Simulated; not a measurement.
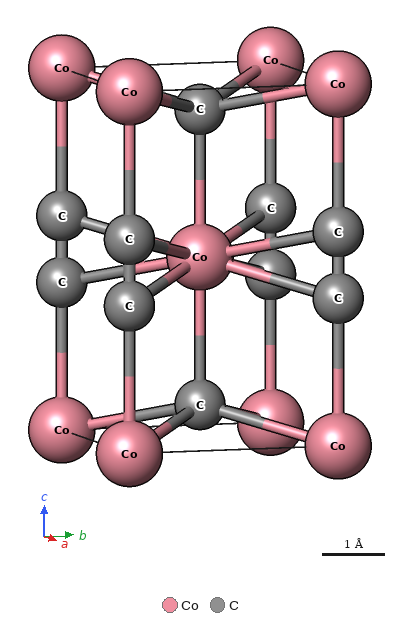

Figure 1. The input geometry (ball-and-stick view of the cell 2 times as large as that of the calculation, set on its symmetry axes, seen slightly off an axis). An atom can appear more than once, as a periodic image. Near neighbours in the periodic cell (some may lie outside the picture): Co has 10 C at 2.41 to 2.57 Å; C has 1 C at 1.09 Å and 5 Co at 2.41 to 2.57 Å.

Geometry relaxation, with input and output: CoC$_{2}$ (part 1 of 2)

System: CoC$_{2}$ (I4/mmm, 3 atoms in the cell).
Method: DFT r2SCAN, scalar-relativistic, plane waves, PAW, spin-polarised.

The structure was made by swapping elements on the sites of another compound; it need not be a known phase. It belongs to a series of runs on one base structure; here: Sr -> Co on all its sites, cell and atoms relaxed. Figures and captions count atoms from 1; the log counts them from 0 in places.

The program's output
```
Engine: dft, aarch64-unknown-linux-gnu
Pseudopotentials: kind: paw
Pseudopotential: Co, paw, valence charge 17, recommended cutoff 500 eV (meta_gga), Co.paw
Pseudopotential: C, paw, valence charge 4, recommended cutoff 500 eV (meta_gga), C.paw
Functional definition: r2SCAN
  parameter k0 = 0.174
  parameter k1 = 0.065
  parameter a1 = 4.9479
  exchange = r2scan_x(k0 = k0, k1 = k1, a1 = a1)
  correlation = r2scan_c
Crystal: 3 atoms, lattice volume = 37.282 Å³
Basis set: ecut = 500 eV, 951 PW (Γ), exchange–correlation on 120×120×120 points (64 copies of the dense FFT grid, shifted against one another)
Bands: 18, of which v1, the nominal top of the filled ones, is band 13 counted from 1 (12 counted from 0)
Symmetry: 16 space group operations
Space group: I4/mmm (ITA 139), of the structure as read, at distance tolerance 3.3e-5 Å
Magnetic group: BNS 139.531 (UNI 1191), of the structure as read, at distance tolerance 3.3e-5 Å
k-points: 59 of 512
Non-local potential: Co, projectors of the file, l = 0: 3, l = 1: 2, l = 2: 3, l = 3: 1
Non-local potential: C, projectors of the file, l = 0: 2, l = 1: 2, l = 2: 1
PAW form: soft (Blöchl's): semilocal exchange-correlation on the pseudo side does not see the compensation charge
PAW frozen core: Co, regenerated for the run's functional (the file was generated under x = pbe(κ = 0.804, μ = 0.2195149727645171), c = pbe(β = 0.06672455060314922))
PAW frozen core: C, regenerated for the run's functional (the file was generated under x = pbe(κ = 0.804, μ = 0.2195149727645171), c = pbe(β = 0.06672455060314922))
PAW one-centre angular grid: Co, 590 points (default); XC on 160 Gauss nodes
PAW one-centre angular grid: C, 302 points (default); XC on 239 of its mesh's 2573 points in the sphere
Initial density: superposition of atomic densities (chi_scale 0.1, normalization cell, long waves kept (reshape's long-wave potential 0.00 eV rms))
Starting moments: Σ|m| = 2.81 μB on 1 of 3 sites
Initial wavefunctions: pseudopotential atomic-orbital guess
Functional: x = r2scan, c = r2scan; τ floored in thin density (d = 2e-4 eV/Å³)
SCF iter   1: F=—  HF=-5631.011266 eV  |F-HF|=—  |Δ(HF+E_count)|=         —  Δρ=1.02e-1 (↑8.39e-2 ↓1.02e-1)  dr2=1.14e1  dr2_τ=5.14e-1  dr2_m=4.62e-1  M=3.000 μB ∫|m|=3.054 μB  β_m=1.00  ethr=3.10e-3  ⟨swp⟩=5.3  Hψ=10249  notcnv=0
Mixer restart at iter 1: flushing history
preconditioner: auto → Kerker (q_TF=auto, 2.552 Å⁻¹)  [metal: Δε(μ)=0.003 eV  Ē_g=10.650 eV  σ=0.100 eV  W_gap=0.02  n_scr=14 (ndim 8)  ℏωp=25.1 eV  f_vac=0.000  D(μ)=6.92/eV (n_scr^D=128)]
spin=Collinear: Kerker preconditioning applied to the charge; magnetization (m = ρ↑ − ρ↓) channel mixes plain (no charge-response kernel on spin).
SCF iter   2: F=—  HF=-5629.271904 eV  |F-HF|=—  |Δ(HF+E_count)|=    1.74e0  Δρ=5.90e-2 (↑5.90e-2 ↓5.70e-2)  dr2=5.21e0  dr2_τ=2.22e-2  dr2_m=4.57e-3  M=3.000 μB ∫|m|=3.057 μB  β_m=1.00  ethr=3.10e-3  ⟨swp⟩=2.8  Hψ=4813  notcnv=0  defer=56  κ⁻¹=1.0e0(r=1)
SCF iter   3: F=—  HF=-5628.191322 eV  |F-HF|=—  |Δ(HF+E_count)|=    1.08e0  Δρ=2.68e-2 (↑2.32e-2 ↓2.68e-2)  dr2=7.36e-1  dr2_τ=9.42e-3  dr2_m=1.47e-2  M=2.941 μB ∫|m|=2.998 μB  β_m=1.00  ethr=3.10e-3  ⟨swp⟩=2.7  Hψ=4732  notcnv=0  defer=79  κ⁻¹=1.3e-1(r=2)
SCF iter   4: F=—  HF=-5628.164519 eV  |F-HF|=—  |Δ(HF+E_count)|=   2.68e-2  Δρ=1.80e-2 (↑1.03e-2 ↓1.80e-2)  dr2=1.51e-1  dr2_τ=3.96e-3  dr2_m=1.32e-2  M=2.794 μB ∫|m|=2.859 μB  β_m=1.00  ethr=2.94e-3  ⟨swp⟩=2.5  Hψ=4502  notcnv=0  defer=80  κ⁻¹=6.7e-3(r=3)
SCF iter   5: F=—  HF=-5628.467023 eV  |F-HF|=—  |Δ(HF+E_count)|=         —  Δρ=3.64e-2 (↑7.75e-3 ↓3.64e-2)  dr2=1.17e-1  dr2_τ=3.85e-3  dr2_m=1.20e-1  M=2.786 μB ∫|m|=2.825 μB  β_m=1.00  ethr=6.05e-4  ⟨swp⟩=2.1  Hψ=4031  notcnv=0  defer=80
Mixer restart at iter 5: flushing history
SCF iter   6: F=—  HF=-5628.417853 eV  |F-HF|=—  |Δ(HF+E_count)|=   4.92e-2  Δρ=1.66e-2 (↑5.02e-3 ↓1.66e-2)  dr2=1.24e-1  dr2_τ=1.03e-3  dr2_m=1.42e-2  M=2.702 μB ∫|m|=2.741 μB  β_m=1.00  ethr=2.00e-4  ⟨swp⟩=2.2  Hψ=5005  notcnv=0  defer=81
SCF iter   7: F=—  HF=-5628.405577 eV  |F-HF|=—  |Δ(HF+E_count)|=   1.23e-2  Δρ=3.85e-3 (↑3.85e-3 ↓2.95e-3)  dr2=1.96e-2  dr2_τ=5.36e-4  dr2_m=2.02e-4  M=2.721 μB ∫|m|=2.760 μB  β_m=1.00  ethr=2.00e-4  ⟨swp⟩=2.3  Hψ=3856  notcnv=0  defer=82  κ⁻¹=1.0e0(r=1)
SCF iter   8: F=—  HF=-5629.185561 eV  |F-HF|=—  |Δ(HF+E_count)|=         —  Δρ=8.44e-2 (↑2.90e-3 ↓8.44e-2)  dr2=5.11e-1  dr2_τ=1.62e-2  dr2_m=6.28e-1  M=2.709 μB ∫|m|=2.777 μB  β_m=1.00  ethr=7.83e-5  ⟨swp⟩=2.0  Hψ=3217  notcnv=0  defer=82
Mixer restart at iter 8: flushing history
SCF iter   9: F=—  HF=-5628.482050 eV  |F-HF|=—  |Δ(HF+E_count)|=   7.04e-1  Δρ=6.61e-3 (↑4.20e-3 ↓6.61e-3)  dr2=2.32e-2  dr2_τ=5.28e-4  dr2_m=1.51e-3  M=2.726 μB ∫|m|=2.785 μB  β_m=1.00  ethr=2.00e-4  ⟨swp⟩=2.9  Hψ=4486  notcnv=0  defer=83
SCF iter  10: F=—  HF=-5628.484681 eV  |F-HF|=—  |Δ(HF+E_count)|=   2.63e-3  Δρ=4.21e-3 (↑3.77e-3 ↓4.21e-3)  dr2=1.54e-2  dr2_τ=1.35e-4  dr2_m=6.49e-5  M=2.735 μB ∫|m|=2.791 μB  β_m=1.00  ethr=9.28e-5  ⟨swp⟩=1.5  Hψ=3156  notcnv=0  defer=82  κ⁻¹=1.0e0(r=1)
SCF iter  11: F=—  HF=-5628.485411 eV  |F-HF|=—  |Δ(HF+E_count)|=   7.30e-4  Δρ=2.32e-3 (↑2.32e-3 ↓2.03e-3)  dr2=5.75e-3  dr2_τ=5.07e-5  dr2_m=2.58e-5  M=2.738 μB ∫|m|=2.792 μB  β_m=1.00  ethr=6.15e-5  ⟨swp⟩=2.0  Hψ=2372  notcnv=0  defer=82  κ⁻¹=2.3e-1(r=2)
SCF iter  12: F=—  HF=-5628.485677 eV  |F-HF|=—  |Δ(HF+E_count)|=   2.66e-4  Δρ=7.25e-4 (↑6.94e-4 ↓7.25e-4)  dr2=4.69e-4  dr2_τ=9.76e-6  dr2_m=1.60e-6  M=2.737 μB ∫|m|=2.792 μB  β_m=1.00  ethr=2.30e-5  ⟨swp⟩=2.4  Hψ=3483  notcnv=0  defer=82  κ⁻¹=1.7e-2(r=3)
SCF iter  13: F=—  HF=-5628.485745 eV  |F-HF|=—  |Δ(HF+E_count)|=   6.77e-5  Δρ=6.97e-4 (↑5.98e-4 ↓6.97e-4)  dr2=2.82e-4  dr2_τ=4.98e-6  dr2_m=6.29e-6  M=2.735 μB ∫|m|=2.790 μB  β_m=1.00  ethr=1.88e-6  ⟨swp⟩=1.0  Hψ=2124  notcnv=0  defer=82  κ⁻¹=5.4e-3(r=4)
SCF iter  14: F=—  HF=-5628.485877 eV  |F-HF|=—  |Δ(HF+E_count)|=   1.32e-4  Δρ=3.01e-4 (↑2.73e-4 ↓3.01e-4)  dr2=9.43e-5  dr2_τ=8.75e-7  dr2_m=6.29e-7  M=2.731 μB ∫|m|=2.788 μB  β_m=1.00  ethr=1.13e-6  ⟨swp⟩=2.2  Hψ=3517  notcnv=0  defer=82  κ⁻¹=2.1e-3(r=5)
SCF iter  15: F=—  HF=-5628.485922 eV  |F-HF|=—  |Δ(HF+E_count)|=   4.56e-5  Δρ=1.17e-4 (↑1.06e-4 ↓1.17e-4)  dr2=1.64e-5  dr2_τ=2.71e-7  dr2_m=1.93e-7  M=2.729 μB ∫|m|=2.786 μB  β_m=1.00  ethr=3.77e-7  ⟨swp⟩=2.3  Hψ=3176  notcnv=0  defer=82  κ⁻¹=2.2e-4(r=6)
SCF iter  16: F=—  HF=-5628.485922 eV  |F-HF|=—  |Δ(HF+E_count)|=   2.78e-7  Δρ=6.43e-5 (↑6.39e-5 ↓6.43e-5)  dr2=2.65e-6  dr2_τ=9.99e-8  dr2_m=4.02e-8  M=2.729 μB ∫|m|=2.786 μB  β_m=1.00  ethr=6.56e-8  ⟨swp⟩=2.3  Hψ=2994  notcnv=0  defer=82  κ⁻¹=6.5e-5(r=7)
SCF iter  17: F=—  HF=-5629.275851 eV  |F-HF|=—  |Δ(HF+E_count)|=         —  Δρ=8.66e-2 (↑2.13e-3 ↓8.66e-2)  dr2=5.62e-1  dr2_τ=1.63e-2  dr2_m=6.55e-1  M=2.734 μB ∫|m|=2.777 μB  β_m=1.00  ethr=1.06e-8  ⟨swp⟩=2.2  Hψ=3463  notcnv=0  defer=82
Mixer restart at iter 17: flushing history
SCF iter  18: F=—  HF=-5628.400348 eV  |F-HF|=—  |Δ(HF+E_count)|=   8.76e-1  Δρ=8.03e-3 (↑4.07e-3 ↓8.03e-3)  dr2=3.10e-2  dr2_τ=6.28e-4  dr2_m=3.67e-3  M=2.709 μB ∫|m|=2.748 μB  β_m=1.00  ethr=2.00e-4  ⟨swp⟩=2.9  Hψ=4436  notcnv=0  defer=81
SCF iter  19: F=—  HF=-5628.404461 eV  |F-HF|=—  |Δ(HF+E_count)|=   4.11e-3  Δρ=3.94e-3 (↑3.67e-3 ↓3.94e-3)  dr2=1.54e-2  dr2_τ=1.50e-4  dr2_m=8.58e-5  M=2.719 μB ∫|m|=2.758 μB  β_m=1.00  ethr=1.24e-4  ⟨swp⟩=1.7  Hψ=3237  notcnv=0  defer=82  κ⁻¹=1.0e0(r=1)
SCF iter  20: F=—  HF=-5628.406087 eV  |F-HF|=—  |Δ(HF+E_count)|=   1.63e-3  Δρ=2.36e-3 (↑2.33e-3 ↓2.36e-3)  dr2=6.20e-3  dr2_τ=5.65e-5  dr2_m=1.86e-5  M=2.731 μB ∫|m|=2.771 μB  β_m=1.00  ethr=6.15e-5  ⟨swp⟩=1.8  Hψ=2256  notcnv=0  defer=83  κ⁻¹=1.4e-1(r=2)
SCF iter  21: F=—  HF=-5628.407103 eV  |F-HF|=—  |Δ(HF+E_count)|=         —  Δρ=9.18e-4 (↑8.44e-4 ↓9.18e-4)  dr2=1.07e-3  dr2_τ=1.80e-5  dr2_m=2.12e-6  M=2.743 μB ∫|m|=2.783 μB  ethr=2.48e-5  ⟨swp⟩=2.7  Hψ=3638  notcnv=0  defer=83
Mixer restart at iter 21: flushing history
SCF iter  22: F=—  HF=-5628.485925 eV  |F-HF|=—  |Δ(HF+E_count)|=         —  Δρ=3.35e-5 (↑3.35e-5 ↓3.19e-5)  dr2=8.43e-7  dr2_τ=1.04e-8  dr2_m=7.56e-9  M=2.729 μB ∫|m|=2.786 μB  β_m=1.00  ethr=1.06e-8  ⟨swp⟩=4.2  Hψ=6473  notcnv=0  defer=68
SCF iter  23: F=—  HF=-5628.485926 eV  |F-HF|=—  |Δ(HF+E_count)|=   6.91e-7  Δρ=5.74e-5 (↑2.98e-5 ↓5.74e-5)  dr2=1.77e-6  dr2_τ=2.32e-8  dr2_m=1.17e-7  M=2.729 μB ∫|m|=2.786 μB  β_m=1.00  ethr=3.37e-9  ⟨swp⟩=1.0  Hψ=3068  notcnv=0  defer=68  κ⁻¹=1.0e0(r=1)
SCF iter  24: F=—  HF=-5628.485926 eV  |F-HF|=—  |Δ(HF+E_count)|=   2.46e-7  Δρ=7.25e-5 (↑3.25e-5 ↓7.25e-5)  dr2=2.31e-6  dr2_τ=2.93e-8  dr2_m=2.63e-7  M=2.729 μB ∫|m|=2.786 μB  β_m=1.00  ethr=3.37e-9  ⟨swp⟩=1.0  Hψ=2124  notcnv=0  defer=68  κ⁻¹=5.2e-2(r=2)
SCF iter  25: F=—  HF=-5628.485926 eV  |F-HF|=—  |Δ(HF+E_count)|=   6.37e-7  Δρ=2.94e-5 (↑1.44e-5 ↓2.94e-5)  dr2=5.41e-7  dr2_τ=4.08e-9  dr2_m=3.30e-8  M=2.729 μB ∫|m|=2.786 μB  β_m=1.00  ethr=3.37e-9  ⟨swp⟩=2.1  Hψ=3166  notcnv=0  defer=68  κ⁻¹=6.3e-3(r=3)
SCF iter  26: F=—  HF=-5628.485926 eV  |F-HF|=—  |Δ(HF+E_count)|=   4.14e-8  Δρ=8.29e-6 (↑5.06e-6 ↓8.29e-6)  dr2=6.49e-8  dr2_τ=3.82e-10  dr2_m=4.55e-9  M=2.729 μB ∫|m|=2.786 μB  β_m=1.00  ethr=2.16e-9  ⟨swp⟩=2.0  Hψ=3343  notcnv=0  defer=68  κ⁻¹=7.4e-4(r=4)
SCF iter  27: F=-5628.485926 eV  HF=-5628.485926 eV  |F-HF|=3.26e-9  |Δ(HF+E_count)|=   1.57e-9  Δρ=3.82e-6 (↑2.33e-6 ↓3.82e-6)  dr2=1.04e-8  dr2_τ=8.95e-11  dr2_m=4.41e-10  M=2.729 μB ∫|m|=2.786 μB  ethr=2.59e-10  ⟨swp⟩=5.2  Hψ=8436  notcnv=0
SCF 1 converged in 27 iterations: F = -5628.485926 eV  dr2 = 1.04e-8
  greatest PAW one-centre occupation: 1.007 electrons in one spin orbital (limit 2), on the Co atom at site 0 (counted from 0), in its partial waves of l = 1
relax step   1: F+E_penalty+E_count = -5628.48592647 eV  Δ(F+E_penalty+E_count) = +0.000e0 eV  max|allowed force component| = 2.421e1 eV/Å  Δτ_max = 0.0000 Å  P = +18.804 GPa  Ω = 37.282 Å³  (27 SCF iters, dr2 threshold 1.00e-7 eV, accepted)
Crystal: 3 atoms, lattice volume = 33.534 Å³
Basis set: ecut = 500 eV, 831 PW (Γ), exchange–correlation on 120×120×120 points (64 copies of the dense FFT grid, shifted against one another)
Initial density: handed on by an earlier stage of this run
Starting moments: Σ|m| = 2.81 μB on 1 of 3 sites; this step starts from the density that it was given
Initial wavefunctions: those handed on with the density
iter 1 solved again at ethr=2.97e-3 eV; its pass at ethr=3.10e-3 eV (dr2=7.43e-1 eV) is discarded
SCF iter   1: F=—  HF=-5630.765495 eV  |F-HF|=—  |Δ(HF+E_count)|=         —  Δρ=3.24e-2 (↑3.13e-2 ↓3.24e-2)  dr2=7.51e-1  dr2_τ=2.01e-1  dr2_m=1.07e-1  M=2.480 μB ∫|m|=2.560 μB  β_m=1.00  ethr=2.97e-3  ⟨swp⟩=1.3  Hψ=13616  notcnv=0
preconditioner: auto → Kerker (q_TF=auto, 2.598 Å⁻¹)  [metal: Δε(μ)=0.061 eV  Ē_g=10.242 eV  σ=0.100 eV  W_gap=0.32  n_scr=14 (ndim 8)  ℏωp=26.4 eV  f_vac=0.000  D(μ)=1.12/eV (n_scr^D=10)]
spin=Collinear: Kerker preconditioning applied to the charge; magnetization (m = ρ↑ − ρ↓) channel mixes plain (no charge-response kernel on spin).
SCF iter   2: F=—  HF=-5630.926701 eV  |F-HF|=—  |Δ(HF+E_count)|=   1.61e-1  Δρ=1.83e-2 (↑1.78e-2 ↓1.83e-2)  dr2=3.67e-1  dr2_τ=2.36e-3  dr2_m=2.32e-4  M=2.457 μB ∫|m|=2.551 μB  β_m=1.00  ethr=2.97e-3  ⟨swp⟩=2.8  Hψ=3674  notcnv=0  κ⁻¹=1.0e0(r=1)
SCF iter   3: F=—  HF=-5630.901330 eV  |F-HF|=—  |Δ(HF+E_count)|=   2.54e-2  Δρ=1.11e-2 (↑1.11e-2 ↓1.08e-2)  dr2=1.32e-1  dr2_τ=6.39e-4  dr2_m=2.03e-4  M=2.442 μB ∫|m|=2.543 μB  β_m=1.00  ethr=1.47e-3  ⟨swp⟩=2.0  Hψ=3454  notcnv=0  defer=56  κ⁻¹=1.4e-1(r=2)
SCF iter   4: F=—  HF=-5630.874997 eV  |F-HF|=—  |Δ(HF+E_count)|=   2.63e-2  Δρ=2.87e-3 (↑2.82e-3 ↓2.87e-3)  dr2=4.48e-3  dr2_τ=2.02e-4  dr2_m=4.60e-5  M=2.427 μB ∫|m|=2.533 μB  β_m=1.00  ethr=5.28e-4  ⟨swp⟩=2.0  Hψ=3807  notcnv=0  defer=82  κ⁻¹=2.2e-3(r=3)
SCF iter   5: F=—  HF=-5630.877481 eV  |F-HF|=—  |Δ(HF+E_count)|=   2.48e-3  Δρ=1.48e-3 (↑1.35e-3 ↓1.48e-3)  dr2=1.32e-3  dr2_τ=3.83e-5  dr2_m=1.10e-5  M=2.423 μB ∫|m|=2.531 μB  β_m=1.00  ethr=1.79e-5  ⟨swp⟩=2.3  Hψ=4357  notcnv=0  defer=82  κ⁻¹=1.1e-3(r=4)
SCF iter   6: F=—  HF=-5630.878976 eV  |F-HF|=—  |Δ(HF+E_count)|=   1.50e-3  Δρ=7.13e-4 (↑7.05e-4 ↓7.13e-4)  dr2=3.44e-4  dr2_τ=4.17e-6  dr2_m=1.48e-6  M=2.419 μB ∫|m|=2.529 μB  β_m=1.00  ethr=5.30e-6  ⟨swp⟩=2.5  Hψ=3484  notcnv=0  defer=82  κ⁻¹=4.1e-4(r=5)
SCF iter   7: F=—  HF=-5630.879259 eV  |F-HF|=—  |Δ(HF+E_count)|=   2.82e-4  Δρ=3.59e-4 (↑3.59e-4 ↓3.33e-4)  dr2=7.99e-5  dr2_τ=1.91e-6  dr2_m=2.37e-6  M=2.417 μB ∫|m|=2.528 μB  β_m=1.00  ethr=1.37e-6  ⟨swp⟩=2.0  Hψ=3597  notcnv=0  defer=82  κ⁻¹=2.7e-5(r=6)
SCF iter   8: F=—  HF=-5630.879239 eV  |F-HF|=—  |Δ(HF+E_count)|=   1.93e-5  Δρ=2.48e-4 (↑2.48e-4 ↓2.32e-4)  dr2=3.27e-5  dr2_τ=9.35e-7  dr2_m=1.74e-6  M=2.415 μB ∫|m|=2.527 μB  β_m=1.00  ethr=3.20e-7  ⟨swp⟩=2.0  Hψ=3055  notcnv=0  defer=82  κ⁻¹=1.1e-5(r=7)
SCF iter   9: F=—  HF=-5630.879254 eV  |F-HF|=—  |Δ(HF+E_count)|=   1.44e-5  Δρ=2.26e-4 (↑1.12e-4 ↓2.26e-4)  dr2=1.52e-5  dr2_τ=2.10e-7  dr2_m=2.82e-6  M=2.411 μB ∫|m|=2.524 μB  β_m=1.00  ethr=1.31e-7  ⟨swp⟩=2.1  Hψ=3331  notcnv=0  defer=82  κ⁻¹=6.2e-7(r=8)
SCF iter  10: F=—  HF=-5630.879257 eV  |F-HF|=—  |Δ(HF+E_count)|=   3.02e-6  Δρ=1.86e-4 (↑1.01e-4 ↓1.86e-4)  dr2=1.07e-5  dr2_τ=1.66e-7  dr2_m=1.62e-6  M=2.411 μB ∫|m|=2.523 μB  β_m=1.00  ethr=6.07e-8  ⟨swp⟩=1.0  Hψ=2132  notcnv=0  defer=82  κ⁻¹=5.0e-7(r=8)
SCF iter  11: F=—  HF=-5630.879266 eV  |F-HF|=—  |Δ(HF+E_count)|=   9.28e-6  Δρ=7.92e-5 (↑5.97e-5 ↓7.92e-5)  dr2=2.14e-6  dr2_τ=2.67e-8  dr2_m=2.59e-7  M=2.409 μB ∫|m|=2.522 μB  β_m=1.00  ethr=4.29e-8  ⟨swp⟩=2.1  Hψ=3148  notcnv=0  defer=82  κ⁻¹=3.1e-7(r=8)
SCF iter  12: F=—  HF=-5630.879270 eV  |F-HF|=—  |Δ(HF+E_count)|=   3.49e-6  Δρ=3.30e-5 (↑3.30e-5 ↓2.85e-5)  dr2=5.18e-7  dr2_τ=6.52e-9  dr2_m=2.02e-8  M=2.407 μB ∫|m|=2.520 μB  β_m=1.00  ethr=8.56e-9  ⟨swp⟩=2.0  Hψ=3615  notcnv=0  defer=82  κ⁻¹=1.1e-5(r=8)
SCF iter  13: F=—  HF=-5630.879270 eV  |F-HF|=—  |Δ(HF+E_count)|=   3.88e-7  Δρ=2.84e-5 (↑2.07e-5 ↓2.84e-5)  dr2=4.54e-7  dr2_τ=4.74e-9  dr2_m=6.59e-9  M=2.406 μB ∫|m|=2.520 μB  β_m=1.00  ethr=2.07e-9  ⟨swp⟩=2.3  Hψ=3371  notcnv=0  defer=82  κ⁻¹=2.4e-5(r=8)
SCF iter  14: F=-5630.879270 eV  HF=-5630.879270 eV  |F-HF|=4.57e-9  |Δ(HF+E_count)|=   3.54e-8  Δρ=6.66e-6 (↑6.28e-6 ↓6.66e-6)  dr2=3.21e-8  dr2_τ=7.32e-10  dr2_m=2.71e-9  M=2.406 μB ∫|m|=2.520 μB  ethr=1.20e-9  ⟨swp⟩=5.3  Hψ=8743  notcnv=0
SCF 2 converged in 14 iterations: F = -5630.879270 eV  dr2 = 3.21e-8
relax step   2: F+E_penalty+E_count = -5630.87927015 eV  Δ(F+E_penalty+E_count) = -2.393e0 eV  max|allowed force component| = 3.019e0 eV/Å  Δτ_max = 0.1113 Å  P = -9.977 GPa  Ω = 33.534 Å³  energy of the carried Pulay correction = +3.410e-3 eV  (14 SCF iters, dr2 threshold 3.00e-7 eV, accepted)
[... from here on the SCF iterations and repeated set-up lines of each step are left out, up to the last step ...]
SCF 3 converged in 18 iterations: F = -5631.456539 eV  dr2 = 5.27e-9
relax step   3: F+E_penalty+E_count = -5631.45653948 eV  Δ(F+E_penalty+E_count) = -5.773e-1 eV  max|allowed force component| = 2.530e0 eV/Å  Δτ_max = 0.0417 Å  P = -12.202 GPa  Ω = 30.068 Å³  energy of the carried Pulay correction = +6.902e-3 eV  (18 SCF iters, dr2 threshold 3.00e-7 eV, accepted)
SCF 4 converged in 12 iterations: F = -5631.707092 eV  dr2 = 6.69e-8
relax step   4: F+E_penalty+E_count = -5631.70709169 eV  Δ(F+E_penalty+E_count) = -2.506e-1 eV  max|allowed force component| = 1.074e0 eV/Å  Δτ_max = 0.0396 Å  P = +4.349 GPa  Ω = 26.610 Å³  energy of the carried Pulay correction = +1.077e-2 eV  (12 SCF iters, dr2 threshold 3.00e-7 eV, accepted)
SCF 5 converged in 10 iterations: F = -5631.713313 eV  dr2 = 1.07e-9
relax step   5: F+E_penalty+E_count = -5631.71331336 eV  Δ(F+E_penalty+E_count) = -6.222e-3 eV  max|allowed force component| = 7.173e-1 eV/Å  Δτ_max = 0.0006 Å  P = +1.463 GPa  Ω = 26.916 Å³  energy of the carried Pulay correction = +1.041e-2 eV  (10 SCF iters, dr2 threshold 3.00e-7 eV, accepted)
SCF 6 converged in 10 iterations: F = -5631.716781 eV  dr2 = 3.53e-8
relax step   6: F+E_penalty+E_count = -5631.71678135 eV  Δ(F+E_penalty+E_count) = -3.468e-3 eV  max|allowed force component| = 3.042e-2 eV/Å  Δτ_max = 0.0053 Å  P = +0.001 GPa  Ω = 26.846 Å³  energy of the carried Pulay correction = +1.049e-2 eV  (10 SCF iters, dr2 threshold 3.00e-7 eV, accepted)
SCF 7 converged in 8 iterations: F = -5631.716842 eV  dr2 = 1.37e-7
```

The r2SCAN cell relaxation behind this (3 atoms in its input) took 2.4 min of wall time on one thread of Arm Neoverse V1, with a peak memory of 0.52 GiB. The command was `dft run input.yaml --threads 1 --pin off --max-ram 2560MiB --backend cpu --events-out ev --progress --plain --runs-dir out`. The host was shared, so the time is rough. The program was a development build.
